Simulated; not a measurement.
# C_O (−2) in a 72-atom cell of SiO2 (P3_121)

One charge state (−2) of a substitutional impurity in SiO2 (P3_121), run in a cell of 72 host atoms with 1 O taken out and 1 C put in.

Method: plane-wave PAW DFT, r2SCAN; relaxation and single points of a defect supercell at fixed charge in a uniform background.

**1. The structure**

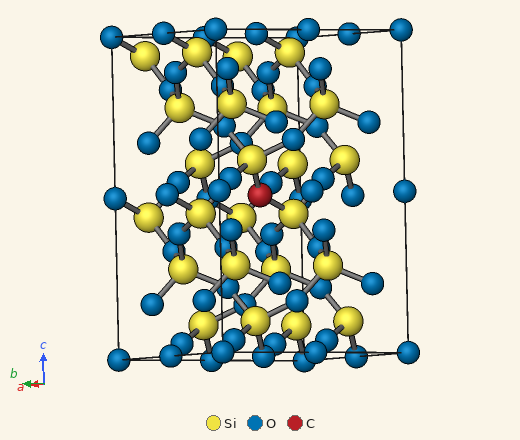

The starting structure, seen from a free direction (silicon yellow, oxygen blue, carbon red). Bonds to atoms that aren't drawn are left out. Some periodic images of atoms are drawn too.

The cell holds 72 atoms: 24 Si, 47 O and 1 C. Cell: a = 9.842 Å, b = 9.842 Å, c = 10.833 Å, α = 90.0°, β = 90.0°, γ = 120.0°. It derives from SiO2 (space group P3_121). Nearest the centre at fractional (0.293, 0.428, 0.559): C14 at 0.00 Å, Si10 at 1.61 Å, Si30 at 1.62 Å, O16 at 2.62 Å, O34 at 2.62 Å, O9 at 2.62 Å, O35 at 2.64 Å, O4 at 2.65 Å. The cell carries charge −2.

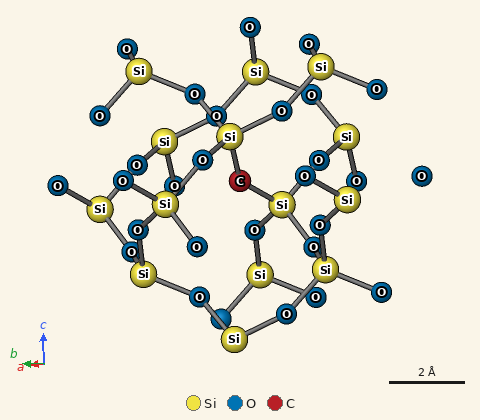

The atoms within 5 Å of the centre. Bonds to atoms that aren't drawn are left out.

Coordinates:

```xyz
72
Lattice="9.8422 0.0000 0.0000 -4.9211 8.5236 0.0000 0.0000 0.0000 10.8331" Properties=species:S:1:pos:R:3 pbc="T T T"
Si    1.3066    2.2631    0.0000
Si   -1.1539    1.9987    3.6110
Si    2.3079    0.0000    1.8055
O     0.3072    1.7610    4.2497
O     0.7818    3.6474    0.6387
O    -1.0891    3.1152    2.4442
O     1.3715    1.1466    1.1668
O     3.2424    0.6144    2.9723
O     2.7678    2.5008    4.7778
Si    1.3066    2.2631    5.4165
Si   -1.1539    1.9987    9.0276
Si    2.3079    0.0000    7.2220
O     0.3072    1.7610    9.6663
C     0.7818    3.6474    6.0552
O    -1.0891    3.1152    7.8608
O     1.3715    1.1466    6.5833
O     3.2424    0.6144    8.3889
O     2.7678    2.5008   10.1944
Si   -1.1539    6.5249    0.0000
Si   -3.6145    6.2605    3.6110
Si   -0.1527    4.2618    1.8055
O    -2.1533    6.0228    4.2497
O    -1.6787    7.9092    0.6387
O    -3.5496    7.3770    2.4442
O    -1.0891    5.4084    1.1668
O     0.7818    4.8762    2.9723
O     0.3072    6.7626    4.7778
Si   -1.1539    6.5249    5.4165
Si   -3.6145    6.2605    9.0276
Si   -0.1527    4.2618    7.2220
O    -2.1533    6.0228    9.6663
O    -1.6787    7.9092    6.0552
O    -3.5496    7.3770    7.8608
O    -1.0891    5.4084    6.5833
O     0.7818    4.8762    8.3889
O     0.3072    6.7626   10.1944
Si    6.2277    2.2631    0.0000
Si    3.7672    1.9987    3.6110
Si    7.2290    0.0000    1.8055
O     5.2283    1.7610    4.2497
O     5.7029    3.6474    0.6387
O     3.8320    3.1152    2.4442
O     6.2926    1.1466    1.1668
O     8.1635    0.6144    2.9723
O     7.6889    2.5008    4.7778
Si    6.2277    2.2631    5.4165
Si    3.7672    1.9987    9.0276
Si    7.2290    0.0000    7.2220
O     5.2283    1.7610    9.6663
O     5.7029    3.6474    6.0552
O     3.8320    3.1152    7.8608
O     6.2926    1.1466    6.5833
O     8.1635    0.6144    8.3889
O     7.6889    2.5008   10.1944
Si    3.7672    6.5249    0.0000
Si    1.3066    6.2605    3.6110
Si    4.7684    4.2618    1.8055
O     2.7678    6.0228    4.2497
O     3.2424    7.9092    0.6387
O     1.3715    7.3770    2.4442
O     3.8320    5.4084    1.1668
O     5.7029    4.8762    2.9723
O     5.2283    6.7626    4.7778
Si    3.7672    6.5249    5.4165
Si    1.3066    6.2605    9.0276
Si    4.7684    4.2618    7.2220
O     2.7678    6.0228    9.6663
O     3.2424    7.9092    6.0552
O     1.3715    7.3770    7.8608
O     3.8320    5.4084    6.5833
O     5.7029    4.8762    8.3889
O     5.2283    6.7626   10.1944
```

Screening for the image-charge correction: ε∞ = (2.49, 2.49, 2.52), ε0 = (4.64, 4.64, 4.86), computed on the host (DFPT, PBEsol, on the r2SCAN cell), and a cell off the functional's own equilibrium shifts the ionic part.

The cell's shortest repeat is 9.8 Å.

**2. Geometry, r2SCAN**

Each atom starts 0.05 Å or so off its site in a random direction. Forces are taken at one point at (¼, ¼, ¼). The cell holds 2 electrons more than the neutral one, with a uniform background that keeps it neutral on the whole.

qm2.relax/input.yaml reads:

```yaml
crystal:
  lattice:
    - [4.92110207, 0.0, 0.0]
    - [-2.46055103, 4.2617994, 0.0]
    - [0.0, 0.0, 5.41653476]
  atoms:
    - { symbol: Si, position: [0.53102872, 0.53102872, 0.0] }
    - { symbol: Si, position: [0.0, 0.46897128, 0.66666667] }
    - { symbol: Si, position: [0.46897128, 0.0, 0.33333333] }
    - { symbol: O, position: [0.26903805, 0.413213, 0.78458424] }
    - { symbol: O, position: [0.586787, 0.85582505, 0.11791757] }
    - { symbol: O, position: [0.14417495, 0.73096195, 0.4512509] }
    - { symbol: O, position: [0.413213, 0.26903805, 0.21541576] }
    - { symbol: O, position: [0.73096195, 0.14417495, 0.5487491] }
    - { symbol: O, position: [0.85582505, 0.586787, 0.88208243] }
  supercell: [2, 2, 2]
  defects: [{ substitution: { at: 13, symbol: C } }]
total_charge: -2
basis:
  ecutwfc: 500
  xc_grid: 2
hamiltonian:
  xc: r2scan
  pseudopotentials: { kind: paw, paw: { folder: soft_1 } }
kpoints:
  mp_grid: { grid: [1, 1, 1], shift: [0.25, 0.25, 0.25] }
scf:
  occupations: { method: fixed }
  max_iter: 100
output:
  forces: true
  charged_corrections: { epsilon: [2.49, 2.49, 2.52], static_epsilon: [4.64, 4.64, 4.86] }
relax:
  f_tol: 0.02
  max_steps: 80
  random_displacement: { amplitude: 0.05, seed: 3746 }
checkpoint:
  write: "../qm2.relax.run"
  compress: false
  write_wavefunctions: true
  write_every: 100000
```

On the command line:

```
dft run input.yaml --threads 4 --pin off --max-ram 15073MiB --backend cpu --events-out ev --progress --plain --runs-dir out
```

Numbers of over 12 decimals in the logs are rounded to 6 here.

The log of the run:

```text
[... repeated set-up lines and file paths are left out, and long positions are rounded to six places ...]
Engine: dft, aarch64-unknown-linux-gnu
Pseudopotentials: kind: paw
Pseudopotential: Si, paw, valence charge 4, recommended cutoff 500 eV (meta_gga), soft_1/Si.paw
Pseudopotential: O, paw, valence charge 6, recommended cutoff 500 eV (meta_gga), soft_1/O.paw
Pseudopotential: C, paw, valence charge 4, recommended cutoff 500 eV (meta_gga), soft_1/C.paw
Functional definition: r2SCAN
  parameter k0 = 0.174
  parameter k1 = 0.065
  parameter a1 = 4.9479
  exchange = r2scan_x(k0 = k0, k1 = k1, a1 = a1)
  correlation = r2scan_c
Crystal: 72 atoms, lattice volume = 908.797 Å³
Basis set: ecut = 500 eV, 23025 PW (Γ), exchange–correlation on 144×144×160 points (8 copies of the dense FFT grid, shifted against one another)
Bands: 264, of which v1, the nominal top of the filled ones, is band 192 counted from 1 (191 counted from 0)
Symmetry: 1 space group operations
k-points: 1
Non-local potential: Si, projectors of the file, l = 0: 2, l = 1: 2, l = 2: 1
Non-local potential: O, projectors of the file, l = 0: 2, l = 1: 2, l = 2: 1
Non-local potential: C, projectors of the file, l = 0: 2, l = 1: 2, l = 2: 1
PAW form: soft (Blöchl's): semilocal exchange-correlation on the pseudo side does not see the compensation charge
PAW frozen core: Si, regenerated for the run's functional (the file was generated under x = pbe(κ = 0.804, μ = 0.219515), c = pbe(β = 0.066725))
PAW frozen core: O, regenerated for the run's functional (the file was generated under x = pbe(κ = 0.804, μ = 0.219515), c = pbe(β = 0.066725))
PAW frozen core: C, regenerated for the run's functional (the file was generated under x = pbe(κ = 0.804, μ = 0.219515), c = pbe(β = 0.066725))
PAW one-centre angular grid: Si, 302 points (default); XC on 160 Gauss nodes
PAW one-centre angular grid: O, 302 points (default); XC on 160 Gauss nodes
PAW one-centre angular grid: C, 302 points (default); XC on 219 of its mesh's 2255 points in the sphere
Initial density: superposition of atomic densities (chi_scale 0.1, normalization cell, long waves kept (reshape's long-wave potential 0.32 eV rms))
Initial wavefunctions: pseudopotential atomic-orbital guess
Functional: x = r2scan, c = r2scan; τ floored in thin density (d = 2e-4 eV/Å³)
SCF iter   1: F=—  HF=-42416.665274 eV  |F-HF|=—  |Δ(HF+E_count)|=         —  Δρ=1.25e-1  dr2=1.58e2  dr2_τ=1.66e1  ethr=3.10e-3  ⟨swp⟩=5.0  Hψ=926  notcnv=0  defer=69
preconditioner: auto → Resta (q_TF=auto, 2.363 Å⁻¹)  ε∞=2.6  [insulator: Δε(μ)=8.170 eV  Ē_g=19.085 eV  n_scr=212 (ndim 8)  ℏωp=24.1 eV  f_vac=0.003  ε∞_Penn≈2.6]
SCF iter   2: F=—  HF=-42379.104746 eV  |F-HF|=—  |Δ(HF+E_count)|=    3.76e1  Δρ=4.37e-2  dr2=1.39e1  dr2_τ=2.83e0  ethr=3.10e-3  ⟨swp⟩=4.0  Hψ=619  notcnv=0  defer=69
SCF iter   3: F=—  HF=-42380.572241 eV  |F-HF|=—  |Δ(HF+E_count)|=    1.47e0  Δρ=2.07e-2  dr2=2.50e0  dr2_τ=1.64e-1  ethr=3.10e-3  ⟨swp⟩=3.0  Hψ=281  notcnv=0  defer=70
SCF iter   4: F=—  HF=-42380.964097 eV  |F-HF|=—  |Δ(HF+E_count)|=   3.92e-1  Δρ=7.03e-3  dr2=5.29e-1  dr2_τ=8.27e-2  ethr=6.51e-4  ⟨swp⟩=3.0  Hψ=381  notcnv=0  defer=70
SCF iter   5: F=—  HF=-42380.978881 eV  |F-HF|=—  |Δ(HF+E_count)|=   1.48e-2  Δρ=5.03e-3  dr2=8.44e-1  dr2_τ=1.63e-2  ethr=1.38e-4  ⟨swp⟩=3.0  Hψ=423  notcnv=0  defer=70
SCF iter   6: F=—  HF=-42380.942498 eV  |F-HF|=—  |Δ(HF+E_count)|=   3.64e-2  Δρ=1.29e-3  dr2=4.50e-2  dr2_τ=3.62e-3  ethr=1.38e-4  ⟨swp⟩=2.0  Hψ=277  notcnv=0  defer=70
SCF iter   7: F=—  HF=-42380.946093 eV  |F-HF|=—  |Δ(HF+E_count)|=   3.60e-3  Δρ=1.17e-3  dr2=5.17e-2  dr2_τ=3.05e-4  ethr=1.17e-5  ⟨swp⟩=2.0  Hψ=201  notcnv=0  defer=70
SCF iter   8: F=—  HF=-42380.945310 eV  |F-HF|=—  |Δ(HF+E_count)|=   7.83e-4  Δρ=1.08e-3  dr2=4.29e-2  dr2_τ=1.58e-4  ethr=1.17e-5  ⟨swp⟩=1.0  Hψ=196  notcnv=0  defer=70
SCF iter   9: F=—  HF=-42380.942436 eV  |F-HF|=—  |Δ(HF+E_count)|=   2.87e-3  Δρ=7.59e-4  dr2=2.13e-2  dr2_τ=1.18e-4  ethr=1.12e-5  ⟨swp⟩=2.0  Hψ=198  notcnv=0  defer=68
SCF iter  10: F=—  HF=-42380.940514 eV  |F-HF|=—  |Δ(HF+E_count)|=   1.92e-3  Δρ=4.40e-4  dr2=7.05e-3  dr2_τ=5.86e-5  ethr=5.55e-6  ⟨swp⟩=2.0  Hψ=198  notcnv=0  defer=68
SCF iter  11: F=—  HF=-42380.940441 eV  |F-HF|=—  |Δ(HF+E_count)|=   7.29e-5  Δρ=9.75e-5  dr2=2.80e-4  dr2_τ=7.24e-6  ethr=1.84e-6  ⟨swp⟩=3.0  Hψ=210  notcnv=0  defer=70
SCF iter  12: F=—  HF=-42380.940426 eV  |F-HF|=—  |Δ(HF+E_count)|=   1.53e-5  Δρ=2.92e-5  dr2=2.96e-5  dr2_τ=2.33e-7  ethr=7.28e-8  ⟨swp⟩=2.0  Hψ=327  notcnv=0  defer=68
SCF iter  13: F=-42380.940415 eV  HF=-42380.940423 eV  |F-HF|=7.54e-6  |Δ(HF+E_count)|=   2.88e-6  Δρ=1.47e-5  dr2=8.45e-6  dr2_τ=9.27e-8  ethr=2.60e-9  ⟨swp⟩=5.0  Hψ=796  notcnv=0
SCF 1 converged in 13 iterations: F = -42380.940415 eV  dr2 = 8.45e-6
  greatest PAW one-centre occupation: 0.875 electrons in one spin orbital (limit 2), on the O atom at site 41 (counted from 0), in its partial waves of l = 0
relax step   1: F+E_penalty+E_count = -42380.94041538 eV  Δ(F+E_penalty+E_count) = +0.000e0 eV  max|allowed force component| = 5.479e0 eV/Å  Δτ_max = 0.0000 Å  (13 SCF iters, dr2 threshold 1.00e-5 eV, accepted)
[... the SCF cycles and remarks between the steps are left out from here to the last step ...]
relax step   2: F+E_penalty+E_count = -42384.14369288 eV  Δ(F+E_penalty+E_count) = -3.203e0 eV  max|allowed force component| = 3.344e0 eV/Å  Δτ_max = 0.1024 Å  (6 SCF iters, dr2 threshold 1.00e-4 eV, accepted)
relax step   3: F+E_penalty+E_count = -42386.75650998 eV  Δ(F+E_penalty+E_count) = -2.613e0 eV  max|allowed force component| = 1.062e0 eV/Å  Δτ_max = 0.1949 Å  (6 SCF iters, dr2 threshold 1.00e-4 eV, accepted)
relax step   4: F+E_penalty+E_count = -42387.12466255 eV  Δ(F+E_penalty+E_count) = -3.682e-1 eV  max|allowed force component| = 6.695e-1 eV/Å  Δτ_max = 0.2000 Å  (6 SCF iters, dr2 threshold 1.00e-4 eV, accepted)
relax step   5: F+E_penalty+E_count = -42387.23049331 eV  Δ(F+E_penalty+E_count) = -1.058e-1 eV  max|allowed force component| = 3.462e-1 eV/Å  Δτ_max = 0.0996 Å  (6 SCF iters, dr2 threshold 4.52e-5 eV, accepted)
relax step   6: F+E_penalty+E_count = -42387.23981921 eV  Δ(F+E_penalty+E_count) = -9.326e-3 eV  max|allowed force component| = 7.309e-2 eV/Å  Δτ_max = 0.0169 Å  (5 SCF iters, dr2 threshold 3.20e-5 eV, accepted)
relax step   7: F+E_penalty+E_count = -42387.24221374 eV  Δ(F+E_penalty+E_count) = -2.395e-3 eV  max|allowed force component| = 1.158e-1 eV/Å  Δτ_max = 0.0454 Å  (8 SCF iters, accepted)
relax step   8: F+E_penalty+E_count = -42387.24636744 eV  Δ(F+E_penalty+E_count) = -4.154e-3 eV  max|allowed force component| = 6.588e-2 eV/Å  Δτ_max = 0.0203 Å  (6 SCF iters, dr2 threshold 8.38e-7 eV, accepted)
relax step   9: F+E_penalty+E_count = -42387.24711900 eV  Δ(F+E_penalty+E_count) = -7.516e-4 eV  max|allowed force component| = 4.407e-2 eV/Å  Δτ_max = 0.0138 Å  (6 SCF iters, dr2 threshold 1.41e-6 eV, accepted)
relax step  10: F+E_penalty+E_count = -42387.24755470 eV  Δ(F+E_penalty+E_count) = -4.357e-4 eV  max|allowed force component| = 1.686e-2 eV/Å  Δτ_max = 0.0176 Å  (6 SCF iters, dr2 threshold 6.29e-7 eV, accepted)
iter 1 solved again at ethr=4.02e-11 eV; its pass at ethr=3.10e-3 eV (dr2=1.54e-7 eV) is discarded
SCF iter   1: F=—  HF=-42387.247555 eV  |F-HF|=—  |Δ(HF+E_count)|=         —  Δρ=4.64e-6  dr2=1.55e-7  dr2_τ=1.34e-8  ethr=4.02e-11  ⟨swp⟩=1.0  Hψ=601  notcnv=0  defer=68
SCF iter   2: F=-42387.247555 eV  HF=-42387.247555 eV  |F-HF|=1.95e-8  |Δ(HF+E_count)|=   4.83e-9  Δρ=2.00e-6  dr2=3.57e-8  dr2_τ=2.25e-9  ethr=2.60e-11  ⟨swp⟩=3.0  Hψ=903  notcnv=0
SCF 11 converged in 2 iterations: F = -42387.247555 eV  dr2 = 3.57e-8
relax step  11: F+E_penalty+E_count = -42387.24755474 eV  Δ(F+E_penalty+E_count) = -3.952e-8 eV  max|allowed force component| = 1.688e-2 eV/Å  Δτ_max = 0.0000 Å  (2 SCF iters, accepted)
NSCF: frozen V_eff on 1 k-points
the band table was solved once a step of the walk had ended and its energy, with any forces and stress, was formed, with the checks that follow a solve (1424 applications of the Hamiltonian). They found nothing against the state; [...]
iter 1 solved again at ethr=9.29e-12 eV; its pass at ethr=3.10e-3 eV (dr2=3.57e-8 eV) is discarded
SCF iter   1: F=—  HF=-42387.247555 eV  |F-HF|=—  |Δ(HF+E_count)|=         —  Δρ=2.00e-6  dr2=3.57e-8  dr2_τ=2.25e-9  ethr=9.29e-12  ⟨swp⟩=1.0  Hψ=734  notcnv=0
SCF iter   2: F=-42387.247555 eV  HF=-42387.247555 eV  |F-HF|=1.04e-8  |Δ(HF+E_count)|=   1.35e-8  Δρ=1.11e-6  dr2=1.36e-8  dr2_τ=3.90e-10  ethr=9.29e-12  ⟨swp⟩=3.0  Hψ=610  notcnv=0
SCF 12 converged in 2 iterations: F = -42387.247555 eV  dr2 = 1.36e-8
NSCF: frozen V_eff on 1 k-points
the band table was solved once a step of the walk had ended and its energy, with any forces and stress, was formed, with the checks that follow a solve (930 applications of the Hamiltonian). They found nothing against the state; [...]
SCF converged after 2 iterations
Free energy (F): -42387.247555 eV
Harris-Foulkes:  -42387.247555 eV  (|F-HF|=1.04e-8)
Internal energy: -42387.247555 eV  (E = F + TS)
E sigma→0 (E₀):  -42387.247555 eV
Fermi energy:    6.498659 eV
--- Per-component energies (eV) ---
  E_band       = -1887.012339
  E_kinetic    = 9338.907213
  E_local      = -23133.106352  (includes V_loc(G=0)·N_el)
  E_nonlocal   = 2967.563112
  E_hartree    = 8497.563015
  E_xc         = -4714.300018
  E_vxc        = -6208.166652  (∫ρ·V_xc dr)
  E_paw        = -20341.888598  (= ΣΔE_a)
  E_vpaw       = -2233.834703  (= ΣTr[D̂ρ^β])
  E_aug_tail   = 0.013316  (compensation charges beyond the density's cutoff)
  E_vtau       = 386.486197  (kinetic-family band-sum trace: ∫τ·v_τ [+ j·A + Jᵃ·Aᵃ] dr)
  E_ewald      = -14998.638841
  E_core_change = -3.360401  (= ΣΔE_core)
  E_smearing   = -0.000000  (= −TS)
  E_closure    = -0.000000  (closes the sum)
  E_deformation_potential = -23.752874  (in the stress; not in F)
  Σ components = -42387.247555   (vs F -42387.247555, Δ=0.00e0)
--- Forces (eV/Å), atoms counted from 1 ---
  atom   1  Si     0.00010277     0.00119902    -0.00009226
  atom   2  Si     0.00671203     0.00085067     0.00023089
  [... 1 atom left out ...]
  atom   4  O     -0.01178508     0.00521640    -0.00022708
  [... 4 atoms left out ...]
  atom   9  O     -0.00227681     0.00165485    -0.00386442
  atom  10  Si     0.00052826    -0.00068509     0.00264467
  [... 3 atoms left out ...]
  atom  14  C      0.00459433    -0.00804406    -0.00174218
  atom  15  O      0.00052788     0.00135292    -0.00434573
  atom  16  O     -0.00788148     0.00765480    -0.00529851
  [... 9 atoms left out ...]
  atom  26  O     -0.00367863     0.00617022    -0.00350454
  [... 3 atoms left out ...]
  atom  30  Si     0.00327962    -0.00074203    -0.00142392
  [... 3 atoms left out ...]
  atom  34  O     -0.00266535     0.00415528    -0.00571770
  atom  35  O      0.00161232     0.00228629     0.00862784
  [... 37 atoms left out ...]
  max |Σ_I F_I| component: 1.19e-3 eV/Å
--- Charged-cell corrections in eV (Makov–Payne, q = -2.000 e, ε = [4.640, 4.640, 4.860]) ---
  F (periodic)     = -42387.247555  (uncorrected; the corrections below are reported, never added to it)
  E_corr1          = +1.791898  (monopole, q²α_M/2ε̄L, of the cell on which ε is isotropic)
  F Makov-Payne    = -42385.455657  (F + E_corr1; no measured alignment; for a localised charge, not one spread in a band: unchecked)
  no potential alignment in this run, which stands beside a crystal: run the host's input off dft write-host-input, and read the two finished runs by dft place-levels (neither reads a slab, a wire or a sheet, whose cell leaves a vacuum)
--- Band table (eV) ---
  k-point 0: bands = ["-18.3605", "-18.2510", "-18.1629", "-18.1230", [... 256 left out ...] "14.8977", "14.9628", "14.9736", "15.0314"]
--- Relaxed structure (11 steps of the walk, 11 accepted, 0 SCFs on fresh bases) ---
  F+E_penalty+E_count = -42387.24755474 eV   max|allowed force component| = 1.688e-2 eV/Å
  atoms:
    - { symbol: Si, position: [0.261131, 0.261147, -0.003811] }
    - { symbol: Si, position: [0.010943, 0.229641, 0.336387] }
    [... 1 atom left out ...]
    - { symbol: O, position: [0.142504, 0.193196, 0.386011] }
    [... 4 atoms left out ...]
    - { symbol: O, position: [0.431180, 0.279043, 0.446807] }
    - { symbol: Si, position: [0.278136, 0.293596, 0.498093] }
    [... 3 atoms left out ...]
    - { symbol: C, position: [0.315441, 0.480001, 0.522978] }
    - { symbol: O, position: [0.072948, 0.376835, 0.724061] }
    - { symbol: O, position: [0.210891, 0.154059, 0.610269] }
    [... 9 atoms left out ...]
    - { symbol: O, position: [0.370868, 0.580480, 0.259917] }
    [... 3 atoms left out ...]
    - { symbol: Si, position: [0.240628, 0.512669, 0.653952] }
    [... 3 atoms left out ...]
    - { symbol: O, position: [0.207254, 0.663711, 0.630566] }
    - { symbol: O, position: [0.352112, 0.573494, 0.783674] }
    [... 37 atoms left out ...]
```

Elapsed: 3.3 min, on 4 threads of Arm Neoverse V1, shared host; peak memory 2.1 GiB; 13 min of CPU time.

The steps of the relaxation:

```csv
step,energy less that of the first step (eV),largest force component (eV/Å)
1,0.0000,5.4791
2,-3.2033,3.3443
3,-5.8161,1.0619
4,-6.1842,0.6695
5,-6.2901,0.3462
6,-6.2994,0.0731
7,-6.3018,0.1158
8,-6.3060,0.0659
9,-6.3067,0.0441
10,-6.3071,0.0169
11,-6.3071,0.0169
```

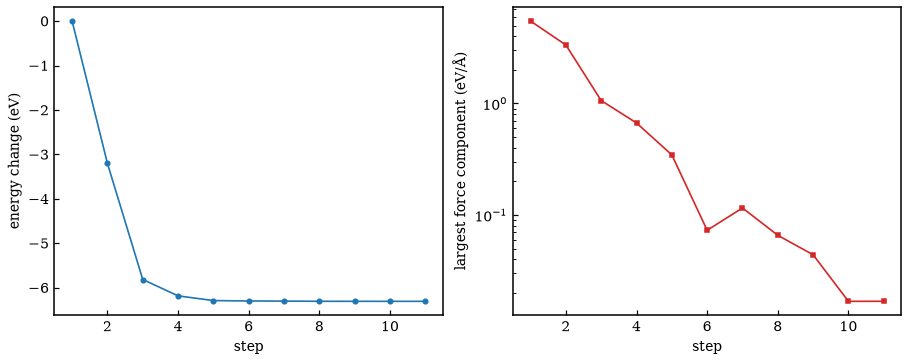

Energy and largest force along the relaxation.

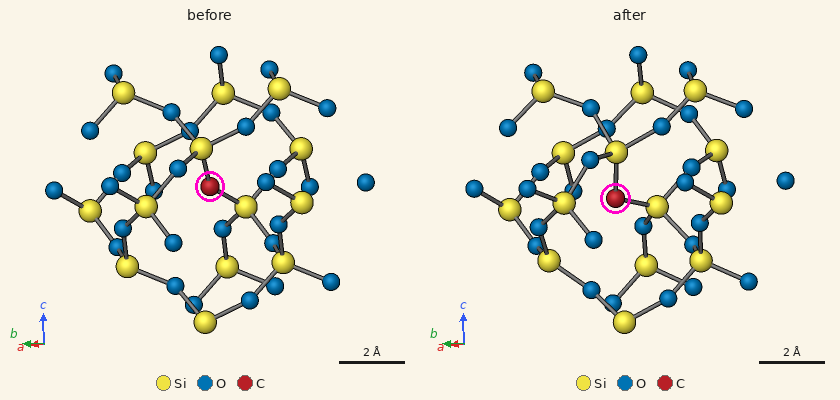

Before and after: the atoms that start within 5 Å of the centre. C14, which moves most, is ringed if it is among them. Bonds to atoms that aren't drawn are left out.

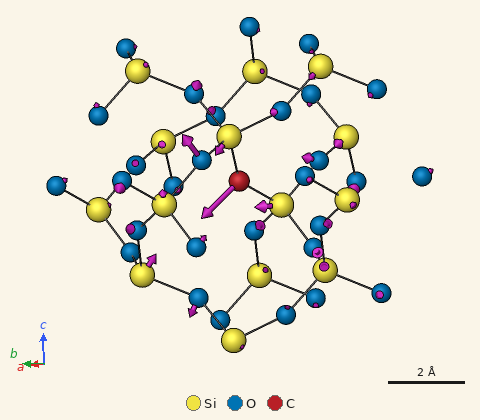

Displacements in the relaxation from the typed sites near the centre, exaggerated, the mean shift taken out; the longest in the cell stands for 0.59 Å. Bonds to atoms that aren't drawn are left out.

The atoms that moved most (Å, from the sites as typed, ahead of the random displacement, the mean shift of all atoms taken out):

```csv
atom,dx,dy,dz,length
C14,-0.040,0.446,-0.385,0.590
O34,-0.138,0.250,0.252,0.381
Si10,-0.015,0.241,-0.016,0.242
O32,-0.148,0.093,-0.106,0.204
O4,0.144,-0.113,-0.063,0.193
Si56,-0.068,-0.090,0.156,0.192
O16,-0.055,0.168,0.032,0.180
O35,-0.139,0.014,0.105,0.175
```

The largest force component ends at 0.0169 eV/Å, within the tolerance of 0.02 eV/Å. The energy fell by 6.31 eV, counted from the randomly displaced start.

Neighbours of C14 at the end:

```csv
atom,distance (Å)
Si30,1.702
Si10,1.703
O34,2.773
O9,2.854
Si56,2.861
O4,2.874
O35,2.936
O27,2.975
O26,2.976
O16,2.991
O15,3.008
```

(Continued in part 2 of 2.)

[Logs are printed without paths, hosts, clocks, repeated set-up lines and the standing remarks that a program may print on its own settings, such as how far it seeks lower states.]

[Hosts, paths, dates, database ids (printed as entryN), source tags and the programs' standing remarks are cut or masked in the printed files.]

[A defect's name tells the site on which it was built; relaxed atoms can leave that site.]

[For some hosts the program warned that the k-mesh of the response run may be too coarse for force constants and the static dielectric constant; such warnings are not shown here.]
